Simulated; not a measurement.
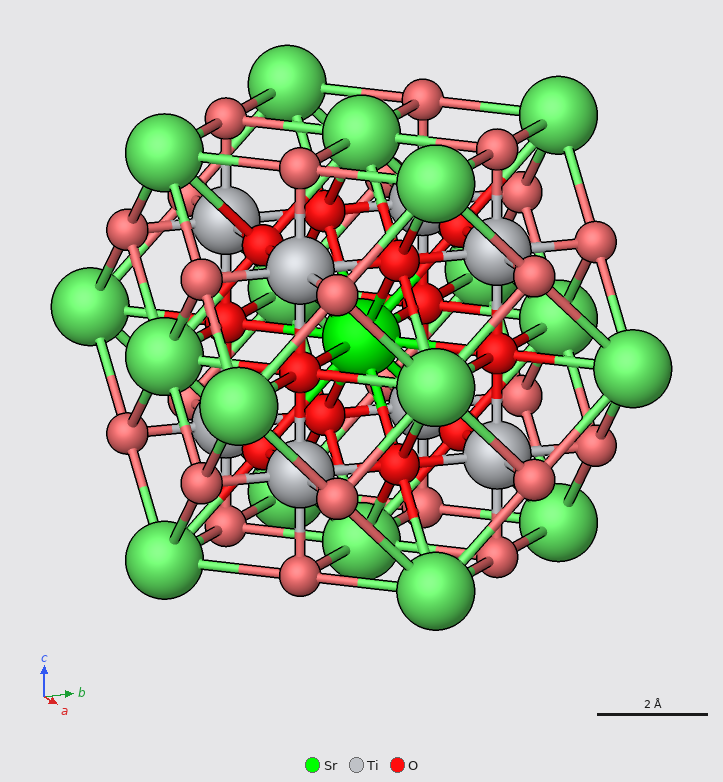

Figure 1. The structure as given in the input (ball-and-stick view of the cell of the calculation, seen slightly off an axis; neighbours outside the cell are drawn fainter).

# Phonon calculation of SrTiO$_{3}$

SrTiO$_{3}$ (Pm-3m, 5 atoms in the cell), computed with DFT, r2SCAN, PAW with the program's default frozen-core files, scalar-relativistic; harmonic phonons by finite displacements, no spin polarisation.

The structure derives from an entry of the Crystallography Open Database. It belongs to a series of runs on one base structure; here: zone-centre phonons by PAW under 7 GPa.

**Input**
```yaml
crystal:
  lattice:
    - [3.86249560268, 0.0, 0.0]
    - [0.0, 3.86249560268, 0.0]
    - [0.0, 0.0, 3.86249560268]
  atoms:
    - { symbol: Sr, position: [0.5, 0.5, 0.5] }
    - { symbol: Ti, position: [0.0, 0.0, 0.0] }
    - { symbol: O, position: [0.5, 0.0, 0.0] }
    - { symbol: O, position: [0.0, 0.5, 0.0] }
    - { symbol: O, position: [0.0, 0.0, 0.5] }
kpoints:
  mp_grid: { grid: [6, 6, 6] }
scf:
  occupations: { method: fixed }
hamiltonian:
  xc: r2scan
  pseudopotentials: { kind: paw }
phonons:
  supercell: [1, 1, 1]
```

Run on 1 thread of Intel Xeon @ 2.90GHz (Ice Lake), 64 GiB of memory available, shared host.

Command:
```bash
dft run input.yaml --threads 1 --pin off --max-ram 3072MiB --backend cpu --events-out ev --progress --plain --runs-dir out
```

**Output**
```
Engine: dft, x86_64-unknown-linux-gnu
Pseudopotentials: kind: paw
Pseudopotential: Sr, paw, valence charge 10, recommended cutoff 500 eV (meta_gga), Sr.paw
Pseudopotential: Ti, paw, valence charge 12, recommended cutoff 500 eV (meta_gga), Ti.paw
Pseudopotential: O, paw, valence charge 6, recommended cutoff 500 eV (meta_gga), O.paw
Functional definition: r2SCAN
  parameter k0 = 0.174
  parameter k1 = 0.065
  parameter a1 = 4.9479
  exchange = r2scan_x(k0 = k0, k1 = k1, a1 = a1)
  correlation = r2scan_c
Crystal: 5 atoms, lattice volume = 57.624 Å³
Basis set: ecut = 500 eV, 1419 PW (Γ), exchange–correlation on 240×240×240 points (512 copies of the dense FFT grid, shifted against one another)
Bands: 25, of which v1, the nominal top of the filled ones, is band 20 counted from 1 (19 counted from 0)
Symmetry: 48 space group operations
k-points: 20 of 216
Non-local potential: Sr, projectors of the file, l = 0: 3, l = 1: 2, l = 2: 2
Non-local potential: Ti, projectors of the file, l = 0: 3, l = 1: 2, l = 2: 3, l = 3: 1
Non-local potential: O, projectors of the file, l = 0: 2, l = 1: 2, l = 2: 1
PAW form: soft (Blöchl's): semilocal exchange-correlation on the pseudo side does not see the compensation charge
PAW frozen core: Sr, regenerated for the run's functional (the file was generated under x = pbe(κ = 0.804, μ = 0.2195149727645171), c = pbe(β = 0.06672455060314922))
PAW frozen core: Ti, regenerated for the run's functional (the file was generated under x = pbe(κ = 0.804, μ = 0.2195149727645171), c = pbe(β = 0.06672455060314922))
PAW frozen core: O, regenerated for the run's functional (the file was generated under x = pbe(κ = 0.804, μ = 0.2195149727645171), c = pbe(β = 0.06672455060314922))
PAW one-centre angular grid: Sr, 302 points (default); XC on 160 Gauss nodes
PAW one-centre angular grid: Ti, 590 points (default); XC on 160 Gauss nodes
PAW one-centre angular grid: O, 302 points (default); XC on 160 Gauss nodes
Initial density: superposition of atomic densities (neutral atoms: chi_scale 0, normalization atom), corrected by the library's trained network
Initial wavefunctions: pseudopotential atomic-orbital guess
Functional: x = r2scan, c = r2scan; τ floored in thin density (d = 2e-4 eV/Å³)
SCF iter   1: F=—  HF=-7774.561914 eV  |F-HF|=—  |Δ(HF+E_count)|=         —  Δρ=2.01e-2  dr2=2.74e-1  dr2_τ=2.70e-1  ethr=1.77e-3  ⟨swp⟩=4.5  Hψ=2161  notcnv=0  defer=39
preconditioner: auto → Resta (q_TF=auto, 2.567 Å⁻¹)  ε∞=4.9  [insulator: Δε(μ)=2.805 eV  Ē_g=13.625 eV  n_scr=18 (ndim 8)  ℏωp=26.8 eV  f_vac=0.000  ε∞_Penn≈4.9]
SCF iter   2: F=—  HF=-7774.681520 eV  |F-HF|=—  |Δ(HF+E_count)|=   1.20e-1  Δρ=8.43e-3  dr2=1.65e-2  dr2_τ=1.21e-2  ethr=6.86e-4  ⟨swp⟩=2.8  Hψ=1125  notcnv=0  defer=35
SCF iter   3: F=—  HF=-7774.680437 eV  |F-HF|=—  |Δ(HF+E_count)|=   1.08e-3  Δρ=3.50e-3  dr2=3.58e-3  dr2_τ=3.70e-4  ethr=4.13e-5  ⟨swp⟩=2.0  Hψ=797  notcnv=0  defer=49
SCF iter   4: F=—  HF=-7774.680367 eV  |F-HF|=—  |Δ(HF+E_count)|=   6.97e-5  Δρ=1.12e-3  dr2=3.80e-4  dr2_τ=7.71e-5  ethr=8.94e-6  ⟨swp⟩=2.2  Hψ=742  notcnv=0  defer=51
SCF iter   5: F=—  HF=-7774.680326 eV  |F-HF|=—  |Δ(HF+E_count)|=   4.09e-5  Δρ=2.29e-4  dr2=2.03e-5  dr2_τ=1.94e-6  ethr=9.49e-7  ⟨swp⟩=2.5  Hψ=764  notcnv=0  defer=42
SCF iter   6: F=—  HF=-7774.680328 eV  |F-HF|=—  |Δ(HF+E_count)|=   2.01e-6  Δρ=6.51e-5  dr2=2.67e-6  dr2_τ=2.16e-7  ethr=5.07e-8  ⟨swp⟩=2.5  Hψ=813  notcnv=0  defer=24
SCF iter   7: F=—  HF=-7774.680333 eV  |F-HF|=—  |Δ(HF+E_count)|=   4.57e-6  Δρ=8.40e-6  dr2=3.42e-8  dr2_τ=7.54e-9  ethr=6.69e-9  ⟨swp⟩=2.4  Hψ=737  notcnv=0  defer=21
SCF iter   8: F=—  HF=-7774.680333 eV  |F-HF|=—  |Δ(HF+E_count)|=   1.47e-8  Δρ=2.25e-6  dr2=2.58e-9  dr2_τ=1.34e-10  ethr=8.55e-11  ⟨swp⟩=2.5  Hψ=822  notcnv=0  defer=21
SCF iter   9: F=-7774.680333 eV  HF=-7774.680333 eV  |F-HF|=9.09e-12  |Δ(HF+E_count)|=  5.28e-10  Δρ=2.69e-7  dr2=3.30e-11  dr2_τ=1.45e-12  ethr=1.00e-12  ⟨swp⟩=11.0  Hψ=3246  notcnv=0
SCF 1 converged in 9 iterations: F = -7774.680333 eV  dr2 = 3.30e-11
  greatest PAW one-centre occupation: 1.000 electrons in one spin orbital (limit 2), on the Ti atom at site 1 (counted from 0), in its partial waves of l = 1
Initial density: handed on by an earlier stage of this run
Initial wavefunctions: those handed on with the density
iter 1 solved again at ethr=1.00e-12 eV; its pass at ethr=3.10e-3 eV (dr2=3.08e-11 eV) is discarded
SCF iter   1: F=—  HF=-7774.680333 eV  |F-HF|=—  |Δ(HF+E_count)|=         —  Δρ=2.69e-7  dr2=3.30e-11  dr2_τ=1.45e-12  ethr=1.00e-12  ⟨swp⟩=2.4  Hψ=2119  notcnv=0
preconditioner: auto → Resta (q_TF=auto, 2.567 Å⁻¹)  ε∞=5.1  [insulator: Δε(μ)=2.338 eV  Ē_g=13.224 eV  n_scr=18 (ndim 8)  ℏωp=26.8 eV  f_vac=0.000  ε∞_Penn≈5.1]
SCF iter   2: F=-7774.680333 eV  HF=-7774.680333 eV  |F-HF|=9.09e-13  |Δ(HF+E_count)|=  1.82e-12  Δρ=1.18e-7  dr2=7.02e-12  dr2_τ=1.61e-12  ethr=1.00e-12  ⟨swp⟩=4.3  Hψ=1600  notcnv=0
SCF 2 converged in 2 iterations: F = -7774.680333 eV  dr2 = 7.02e-12
Symmetry: 6 space group operations
k-points: 32 of 216 (time reversal used)
iter 1 solved again at ethr=6.00e-8 eV; its pass at ethr=3.10e-3 eV (dr2=2.40e-5 eV) is discarded
SCF iter   1: F=—  HF=-7774.680334 eV  |F-HF|=—  |Δ(HF+E_count)|=         —  Δρ=2.07e-4  dr2=3.22e-5  dr2_τ=4.00e-6  ethr=6.00e-8  ⟨swp⟩=2.3  Hψ=3612  notcnv=0  defer=77
preconditioner: auto → Resta (q_TF=auto, 2.567 Å⁻¹)  ε∞=5.1  [insulator: Δε(μ)=2.338 eV  Ē_g=13.228 eV  n_scr=18 (ndim 8)  ℏωp=26.8 eV  f_vac=0.000  ε∞_Penn≈5.1]
SCF iter   2: F=—  HF=-7774.680326 eV  |F-HF|=—  |Δ(HF+E_count)|=   8.62e-6  Δρ=1.07e-4  dr2=9.03e-6  dr2_τ=3.80e-7  ethr=6.00e-8  ⟨swp⟩=2.2  Hψ=1043  notcnv=0  defer=34
SCF iter   3: F=—  HF=-7774.680324 eV  |F-HF|=—  |Δ(HF+E_count)|=   1.57e-6  Δρ=2.12e-5  dr2=1.72e-7  dr2_τ=8.53e-9  ethr=2.26e-8  ⟨swp⟩=2.0  Hψ=1185  notcnv=0  defer=34
SCF iter   4: F=—  HF=-7774.680322 eV  |F-HF|=—  |Δ(HF+E_count)|=   1.74e-6  Δρ=1.15e-5  dr2=6.48e-8  dr2_τ=7.83e-9  ethr=4.31e-10  ⟨swp⟩=2.0  Hψ=1373  notcnv=0  defer=32
SCF iter   5: F=—  HF=-7774.680322 eV  |F-HF|=—  |Δ(HF+E_count)|=   9.38e-9  Δρ=4.13e-6  dr2=6.78e-9  dr2_τ=9.93e-10  ethr=1.62e-10  ⟨swp⟩=2.1  Hψ=1217  notcnv=0  defer=32
SCF iter   6: F=—  HF=-7774.680322 eV  |F-HF|=—  |Δ(HF+E_count)|=  2.13e-10  Δρ=9.60e-7  dr2=2.12e-10  dr2_τ=3.71e-11  ethr=1.70e-11  ⟨swp⟩=2.2  Hψ=1139  notcnv=0  defer=32
SCF iter   7: F=—  HF=-7774.680322 eV  |F-HF|=—  |Δ(HF+E_count)|=  1.78e-10  Δρ=1.86e-7  dr2=8.38e-12  dr2_τ=1.71e-12  ethr=1.00e-12  ⟨swp⟩=2.6  Hψ=1256  notcnv=0  defer=32
SCF iter   8: F=-7774.680322 eV  HF=-7774.680322 eV  |F-HF|=4.55e-12  |Δ(HF+E_count)|=  1.82e-12  Δρ=3.80e-8  dr2=5.06e-13  dr2_τ=7.71e-14  ethr=1.00e-12  ⟨swp⟩=6.0  Hψ=3673  notcnv=0
SCF 3 converged in 8 iterations: F = -7774.680322 eV  dr2 = 5.06e-13
iter 1 solved again at ethr=1.36e-7 eV; its pass at ethr=3.10e-3 eV (dr2=5.43e-5 eV) is discarded
SCF iter   1: F=—  HF=-7774.680324 eV  |F-HF|=—  |Δ(HF+E_count)|=         —  Δρ=8.11e-5  dr2=8.73e-6  dr2_τ=3.70e-7  ethr=1.36e-7  ⟨swp⟩=3.2  Hψ=3725  notcnv=0  defer=38
SCF iter   2: F=—  HF=-7774.680324 eV  |F-HF|=—  |Δ(HF+E_count)|=   4.49e-7  Δρ=4.70e-5  dr2=2.87e-6  dr2_τ=6.27e-8  ethr=2.18e-8  ⟨swp⟩=2.2  Hψ=1089  notcnv=0  defer=34
SCF iter   3: F=—  HF=-7774.680318 eV  |F-HF|=—  |Δ(HF+E_count)|=   6.36e-6  Δρ=1.32e-5  dr2=9.54e-8  dr2_τ=4.36e-9  ethr=7.18e-9  ⟨swp⟩=2.0  Hψ=1126  notcnv=0  defer=32
SCF iter   4: F=—  HF=-7774.680318 eV  |F-HF|=—  |Δ(HF+E_count)|=   2.20e-8  Δρ=2.37e-6  dr2=1.54e-9  dr2_τ=4.34e-10  ethr=2.38e-10  ⟨swp⟩=2.0  Hψ=1176  notcnv=0  defer=32
SCF iter   5: F=—  HF=-7774.680318 eV  |F-HF|=—  |Δ(HF+E_count)|=  9.37e-10  Δρ=1.04e-6  dr2=4.08e-10  dr2_τ=4.39e-11  ethr=3.85e-12  ⟨swp⟩=2.0  Hψ=1370  notcnv=0  defer=32
SCF iter   6: F=—  HF=-7774.680318 eV  |F-HF|=—  |Δ(HF+E_count)|=  5.37e-11  Δρ=8.26e-7  dr2=3.54e-10  dr2_τ=3.87e-11  ethr=1.02e-12  ⟨swp⟩=2.0  Hψ=1368  notcnv=0  defer=32
SCF iter   7: F=—  HF=-7774.680318 eV  |F-HF|=—  |Δ(HF+E_count)|=  5.37e-11  Δρ=3.20e-7  dr2=5.39e-11  dr2_τ=1.35e-12  ethr=1.00e-12  ⟨swp⟩=1.9  Hψ=813  notcnv=0  defer=32
SCF iter   8: F=-7774.680318 eV  HF=-7774.680318 eV  |F-HF|=9.09e-13  |Δ(HF+E_count)|=  1.27e-11  Δρ=7.09e-8  dr2=2.60e-12  dr2_τ=6.12e-14  ethr=1.00e-12  ⟨swp⟩=5.2  Hψ=3776  notcnv=0
SCF 4 converged in 8 iterations: F = -7774.680318 eV  dr2 = 2.60e-12
Symmetry: 2 space group operations
k-points: 68 of 216 (time reversal used)
iter 1 solved again at ethr=2.26e-8 eV; its pass at ethr=3.10e-3 eV (dr2=9.04e-6 eV) is discarded
SCF iter   1: F=—  HF=-7774.680304 eV  |F-HF|=—  |Δ(HF+E_count)|=         —  Δρ=1.17e-4  dr2=5.20e-6  dr2_τ=1.11e-6  ethr=2.26e-8  ⟨swp⟩=3.0  Hψ=7375  notcnv=0  defer=87
SCF iter   2: F=—  HF=-7774.680308 eV  |F-HF|=—  |Δ(HF+E_count)|=   4.03e-6  Δρ=6.07e-5  dr2=1.50e-6  dr2_τ=1.05e-7  ethr=1.30e-8  ⟨swp⟩=2.2  Hψ=2324  notcnv=0  defer=69
SCF iter   3: F=—  HF=-7774.680309 eV  |F-HF|=—  |Δ(HF+E_count)|=   9.75e-7  Δρ=1.26e-5  dr2=4.49e-8  dr2_τ=4.59e-9  ethr=3.74e-9  ⟨swp⟩=2.0  Hψ=2591  notcnv=0  defer=68
SCF iter   4: F=—  HF=-7774.680309 eV  |F-HF|=—  |Δ(HF+E_count)|=   3.25e-8  Δρ=3.99e-6  dr2=6.26e-9  dr2_τ=4.34e-10  ethr=1.12e-10  ⟨swp⟩=2.5  Hψ=2775  notcnv=0  defer=68
SCF iter   5: F=—  HF=-7774.680309 eV  |F-HF|=—  |Δ(HF+E_count)|=   3.82e-9  Δρ=2.35e-6  dr2=2.86e-9  dr2_τ=3.11e-10  ethr=1.57e-11  ⟨swp⟩=2.0  Hψ=2811  notcnv=0  defer=68
SCF iter   6: F=—  HF=-7774.680309 eV  |F-HF|=—  |Δ(HF+E_count)|=  5.78e-10  Δρ=5.60e-7  dr2=9.68e-11  dr2_τ=1.12e-11  ethr=7.14e-12  ⟨swp⟩=2.2  Hψ=2458  notcnv=0  defer=68
SCF iter   7: F=—  HF=-7774.680309 eV  |F-HF|=—  |Δ(HF+E_count)|=  2.09e-11  Δρ=1.37e-7  dr2=7.99e-12  dr2_τ=8.86e-13  ethr=1.00e-12  ⟨swp⟩=1.4  Hψ=1661  notcnv=0  defer=68
SCF iter   8: F=-7774.680309 eV  HF=-7774.680309 eV  |F-HF|=1.82e-12  |Δ(HF+E_count)|=  2.73e-12  Δρ=5.56e-8  dr2=1.18e-12  dr2_τ=1.49e-13  ethr=1.00e-12  ⟨swp⟩=6.0  Hψ=7570  notcnv=0
SCF 5 converged in 8 iterations: F = -7774.680309 eV  dr2 = 1.18e-12
SCF converged after 2 iterations
Free energy (F): -7774.680333 eV
Harris-Foulkes:  -7774.680333 eV  (|F-HF|=9.09e-13)
Internal energy: -7774.680333 eV  (E = F + TS)
E sigma→0 (E₀):  -7774.680333 eV
Fermi energy:    10.129866 eV
--- Per-component energies (eV) ---
  E_band       = -222.286874
  E_kinetic    = 1056.047359
  E_local      = -2340.479522  (includes V_loc(G=0)·N_el)
  E_nonlocal   = 344.769941
  E_hartree    = 821.268257
  E_xc         = -482.716756
  E_vxc        = -635.779324  (∫ρ·V_xc dr)
  E_paw        = -4249.958481  (= ΣΔE_a)
  E_vpaw       = -328.428231  (= ΣTr[D̂ρ^β])
  E_aug_tail   = 0.003437  (compensation charges beyond the density's cutoff)
  E_vtau       = 39.042899  (kinetic-family band-sum trace: ∫τ·v_τ [+ j·A + Jᵃ·Aᵃ] dr)
  E_ewald      = -2923.119250
  E_core_change = -0.495316  (= ΣΔE_core)
  E_smearing   = -0.000000  (= −TS)
  E_closure    = 0.000000  (closes the sum)
  Σ components = -7774.680333   (vs F -7774.680333, Δ=0.00e0)
--- Forces (eV/Å), atoms counted from 1 ---
  atom   1  Sr    -0.00000000     0.00000000     0.00000000
  atom   2  Ti     0.00000000    -0.00000000     0.00000000
  atom   3  O      0.00000000    -0.00000000    -0.00000000
  atom   4  O      0.00000000    -0.00000000     0.00000000
  atom   5  O      0.00000000     0.00000000     0.00000000
  max |Σ_I F_I| component: 1.95e-29 eV/Å
--- Band table (eV; the first three rows and the last of 20) ---
  k-point 0: bands = ["-48.3970", "-23.6060", "-23.6060", "-23.6060", "-23.5041", "-8.4133", "-7.4299", "-7.4299", "-4.8939", "-4.8939", "-4.8939", "7.2223", "7.2223", "7.2223", "8.8583", "8.8583", "8.8583", "9.7859", "9.7859", "9.7859", "12.4675", "12.4675", "12.4675", "15.0280", "15.0280"]
  k-point 1: bands = ["-48.3966", "-23.6563", "-23.6051", "-23.6051", "-23.4695", "-8.4140", "-7.4199", "-7.3948", "-4.8802", "-4.8802", "-4.7427", "6.8488", "7.2011", "7.2011", "8.5300", "8.5300", "8.6271", "9.0021", "9.6324", "9.6324", "12.5087", "13.0491", "13.0491", "15.0373", "15.8314"]
  k-point 2: bands = ["-48.3957", "-23.7270", "-23.6033", "-23.6033", "-23.4293", "-8.5105", "-7.3997", "-7.1730", "-4.8525", "-4.8525", "-4.4753", "6.0289", "7.1741", "7.1741", "7.9572", "7.9572", "7.9641", "8.2199", "9.4519", "9.4519", "12.5941", "14.0254", "14.0254", "15.0474", "16.9906"]
  k-point 19: bands = ["-48.3920", "-23.6897", "-23.6897", "-23.6897", "-23.4314", "-6.9853", "-6.9853", "-6.9853", "-5.1901", "-5.1901", "-5.1901", "5.3549", "5.7058", "5.7058", "6.2577", "6.2577", "6.2577", "10.1299", "10.1299", "10.1299", "15.2147", "15.2147", "15.2147", "17.9574", "17.9574"]
--- Phonons: 3 displaced members + reference (amplitude 0.0025 Å, Σ member SCF iterations 24) ---
  symmetry images taken by strict's conditions (phonons.symmetry_images: auto; settled by no image being taken that strict refuses)
  ASR residual: 2.547e-4 → 0.000e0 eV/Å²; symmetrization residual: 2.182e-4 eV/Å²
  largest component of a force at the reference: 1.1e-29 eV/Å
  ASR residual per site (eV/Å²): 2.55e-4 1.60e-4 1.26e-4 1.26e-4 1.26e-4
  Γ frequencies (cm⁻¹): 0.00 0.00 0.00 88.51 88.51 88.51 180.31 180.31 180.31 249.63 249.63 249.63 572.95 572.95 572.95
  density of states and harmonic sums: on the 16×16×16 q-mesh, interpolated from the force constants of a 1×1×1 supercell (no non-analytic term)
  largest difference from the sums on the solved wave vectors: F 2.93e-1 eV, S 5.52e-4 and C_V 2.58e-4 eV/K
  zero-point energy: 0.237856 eV/cell   skipped modes (ω ≤ 0): 3   left out of the sums: 4.88e-5 of the cell's modes: C_V's classical limit lies that fraction below 3 k_B per atom; for a crystal, a wire or a layer, F and S can be off by more, and a phonons.interpolated_qmesh denser along its periods is the remedy for the sampling
```

**Key numbers**

```json
{"quantity": "outcome", "value": "converged"}
{"quantity": "space group (tolerance 0.01 Å)", "value": "Pm-3m (221)"}
{"quantity": "electrons treated", "value": "40"}
{"quantity": "free energy", "value": "−7774.6803 eV"}
{"quantity": "Fermi energy", "value": "10.130 eV"}
{"quantity": "gap on the k-point mesh", "value": "2.34 eV"}
{"quantity": "largest force (length of the vector)", "value": "under 0.001 eV/Å"}
{"quantity": "wall time", "value": "66 s"}
{"quantity": "peak memory", "value": "1.3 GiB"}
```
